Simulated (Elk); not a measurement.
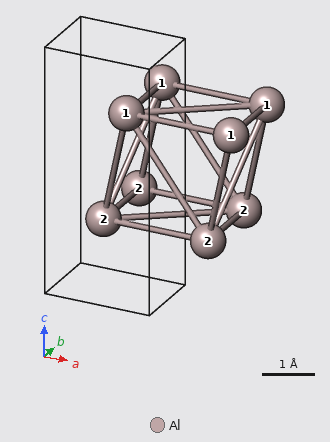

**Figure 1.** The input geometry (ball-and-stick view of the cell of the calculation, repeated 2 × 2 × 1, seen slightly off an axis; atoms are numbered from 1 in the order of the input). Near neighbours in the crystal (not all of them lie inside the picture): Al has 12 Al at 2.81 to 2.93 Å.

Al: single-point calculation

The run: single-point calculation of Al (2 atoms in the cell). Method and program: DFT, LDA (Perdew-Wang), all-electron APW+lo, Dirac cores, scalar-relativistic bands; ground state, no spin polarisation (Elk 11.2.3 (patched build)).

The structure derives from a Materials Project entry. It belongs to a series of runs on one base structure; here: lmaxo = 4.

### The input (elk.in)
```
tasks
  0

xctype
  3

rgkmax
  7.5

gmaxvr
  14.0

lmaxapw
  9

lmaxo
  4

lmaxi
  2

nrmtscf
  1.5

lradstp
  4

nempty
  5

epspot
  1e-06

epsengy
  0.0001

maxscl
  150

swidth
  0.002

sppath
  './'

avec
  5.31477035204 0.00000000000 0.00000000000
  -2.65738517602 4.60272614014 0.00000000000
  0.00000000000 0.00000000000 9.19701358963

atoms
  1
  'Al.in'
  2
  0.666666666667 0.333333333333 0.750000000000   0.000 0.000 0.000
  0.333333333333 0.666666666667 0.250000000000   0.000 0.000 0.000

ngridk
  12 12 6
```

Run as:
```bash
OMP_NUM_THREADS=1 elk
```

### Standard output
```
┌─────────────────────────────────┐
│ Elk code version 11.2.3 started │
└─────────────────────────────────┘

┌──────────────────┐
│ Current task : 0 │
└──────────────────┘

Info(findsymcrys): atomic basis shift (lattice) :
  0.5000000000       0.000000000      0.5000000000
See GEOMETRY.OUT for new atomic positions

Warning(gndstate): core states of species 1 leak from the muffin-tin :   0.4988967998E-03

┌──────────────────┐
│ Elk code stopped │
└──────────────────┘
```

### INFO.OUT (set-up, first and last loops)
```
┌─────────────────────────┐
│ Elk code version 11.2.3 │
└─────────────────────────┘

All units are atomic (Hartree, Bohr, etc.)

┌─────────────────────────────────────────────────┐
│ Ground-state run starting from atomic densities │
└─────────────────────────────────────────────────┘

Lattice vectors :
   5.314770352       0.000000000       0.000000000
  -2.657385176       4.602726140       0.000000000
   0.000000000       0.000000000       9.197013590

Reciprocal lattice vectors :
   1.182212004      0.6825504186      -0.000000000
   0.000000000       1.365100837       0.000000000
   0.000000000      -0.000000000      0.6831766906

Unit cell volume      :    224.9813235
Brillouin zone volume :    1.102536911

Muffin-tin inner radius fraction :   0.1000000000E-01

Nuclei treated as point charges

Species : 1 (Al)
 parameters loaded from : Al.in
 name : aluminium
 nuclear charge    :   -13.00000000
 electronic charge :    13.00000000
 atomic mass :    49184.33496
 muffin-tin radius :    2.200000000
 number of radial points in muffin-tin :    597
 inner part over the whole radius :   0.9988253821E-02
 number on inner part of muffin-tin    :    421
 approximate nuclear radius :   0.5839653600E-04
 number of mesh points to nuclear radius :    194
 atomic positions (lattice), magnetic fields (Cartesian) :
  1 :   0.16666667  0.33333333  0.25000000    0.00000000  0.00000000  0.00000000
  2 :  -0.16666667 -0.33333333 -0.25000000    0.00000000  0.00000000  0.00000000

Total number of atoms per unit cell :    2
Total muffin-tin volume :    89.20447620
 ratio of muffin-tin to unit cell volume :   0.3964972506

Spin treatment :
 spin-unpolarised

Number of Bravais lattice symmetries :   24
Number of crystal symmetries         :   24
Crystal has inversion symmetry
Real symmetric eigensolver will be used

k-point grid :     12    12     6
k-point offset :    0.000000000       0.000000000       0.000000000
k-point set is reduced with full crystal symmetry group
Total number of k-points :       76

Muffin-tin radius times maximum |G+k| :    7.500000000
 using average radius
Maximum |G+k| for APW functions       :    3.409090909
Maximum (1/2)|G+k|²                   :    5.810950413
Maximum |G| for potential and density :    14.00000000
Constant for pseudocharge density :    8
 order of it for each species :   13
 order of it for pair densities of each species (exact exchange by exxq0 0: 13) :   11
Radial integration step length :    4

G-vector grid sizes :     24    24    42
Number of G-vectors :    10379

Maximum angular momentum used for
 APW functions            :    9
 outer part of muffin-tin :    4
 inner part of muffin-tin :    2

Total nuclear charge    :   -26.00000000
Total core charge       :    8.000000000
Total valence charge    :    18.00000000
Total excess charge     :    0.000000000
Total electronic charge :    26.00000000

Effective Wigner radius, rₛ :    1.273585688

Number of empty states         :     10
Total number of valence states :     20
Total number of core states    :      8

Third-order local-orbitals added for an l without core states : T
Total number of local-orbitals :     40

Exchange-correlation functional :      3     0     0
 Perdew-Wang/Ceperley-Alder, Phys. Rev. B 45, 13244 (1992)
 gradient requirement :    0
 local density approximation (LDA)

Smearing type :    3
 Fermi-Dirac
Smearing width :   0.2000000000E-02
Effective electronic temperature (K) :    631.5500496

Mixing type :    3
 Broyden mixing, J. Phys. A: Math. Gen. 17, L317 (1984)

Kohn-Sham potential initialised from atomic data

┌──────────────────────────────┐
│ Self-consistent loop started │
└──────────────────────────────┘

┌─────────────────┐
│ Loop number : 1 │
└─────────────────┘

Energies :
 Fermi                       :     0.20550464579482
 sum of occupied eigenvalues :     -258.97597115205
 electron kinetic            :      483.62478071763
 core electron kinetic       :      359.21904014736
 Coulomb                     :     -932.27833459678
 Coulomb potential           :     -695.74860784983
 nuclear-nuclear             :     -101.06387284036
 electron-nuclear            :     -969.11568989696
 Hartree                     :      137.90122814055
 Madelung                    :     -584.40403067186
 xc potential                :     -46.852144019849
 exchange                    :     -33.382663496669
 correlation                 :     -1.9764326879602
 electron entropic           :    -0.29673537081609E-03
 total energy                :     -484.01294679915

Charges :
 core                        :    8.000000000
 valence                     :    18.00000000
 interstitial                :    3.566926026
 muffin-tins (core leakage)
  species : 1 (Al)
   atom 1                    :    11.21653699     (  0.5244118570E-03)
   atom 2                    :    11.21653699     (  0.5244118570E-03)
 total in muffin-tins        :    22.43307397
 total calculated charge     :    25.99889620
 total charge                :    26.00000000
 error                       :   0.1103799112E-02

[... loops left out ...]

┌──────────────────┐
│ Loop number : 14 │
└──────────────────┘

Energies :
 Fermi                       :     0.25514120698031
 sum of occupied eigenvalues :     -258.38182687818
 electron kinetic            :      484.19214940833
 core electron kinetic       :      359.29806715133
 Coulomb                     :     -932.63773505215
 Coulomb potential           :     -695.83225673850
 nuclear-nuclear             :     -101.06387284036
 electron-nuclear            :     -969.75310281667
 Hartree                     :      138.17924060488
 Madelung                    :     -584.72160668290
 xc potential                :     -46.741719548007
 exchange                    :     -33.412283884630
 correlation                 :     -1.9772542093229
 electron entropic           :    -0.30088652873844E-03
 total energy                :     -483.83542462430

Charges :
 core                        :    8.000000000
 valence                     :    18.00000000
 interstitial                :    3.542744123
 muffin-tins (core leakage)
  species : 1 (Al)
   atom 1                    :    11.22862794     (  0.4988967998E-03)
   atom 2                    :    11.22862794     (  0.4988967998E-03)
 total in muffin-tins        :    22.45725588
 total calculated charge     :    25.99894050
 total charge                :    26.00000000
 error                       :   0.1059495914E-02

┌──────────────────────────────┐
│ Self-consistent loop stopped │
└──────────────────────────────┘

Warning : core states of species 1 leak from the muffin-tin :   0.4988967998E-03

Wrote STATE.OUT
```

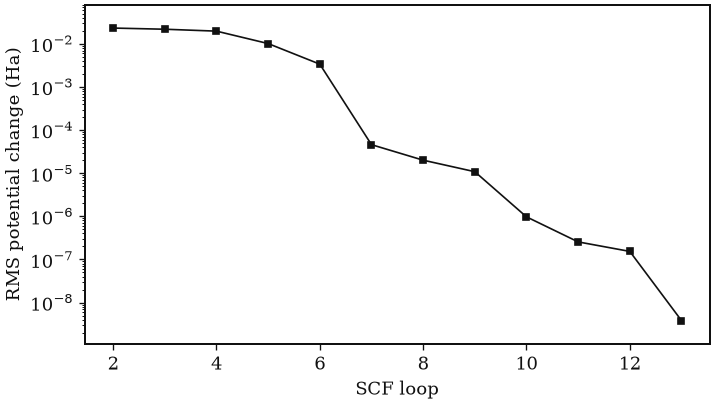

**Figure 2.** Convergence of the self-consistent field: RMS potential change against the SCF loop. The residual falls at every step.

### Results in brief

```json
{"quantity": "outcome", "value": "converged"}
{"quantity": "space group (tolerance 0.01 Å)", "value": "P6₃/mmc (194)"}
{"quantity": "total energy", "value": "−483.835425 hartree"}
{"quantity": "Fermi energy", "value": "0.255141 hartree"}
{"quantity": "hardware", "value": "1 thread of Arm Neoverse V2, 24 GiB of memory available, shared host"}
{"quantity": "wall time", "value": "10 s"}
{"quantity": "peak memory", "value": "0.04 GiB"}
```

### Remarks

Settings chosen away from the usual ones: lmaxo = 4. These settings are looser than, or depart from, a standard set-up, so the numbers are not reference values for this system. The program warns: core states of species 1 leak from the muffin-tin.
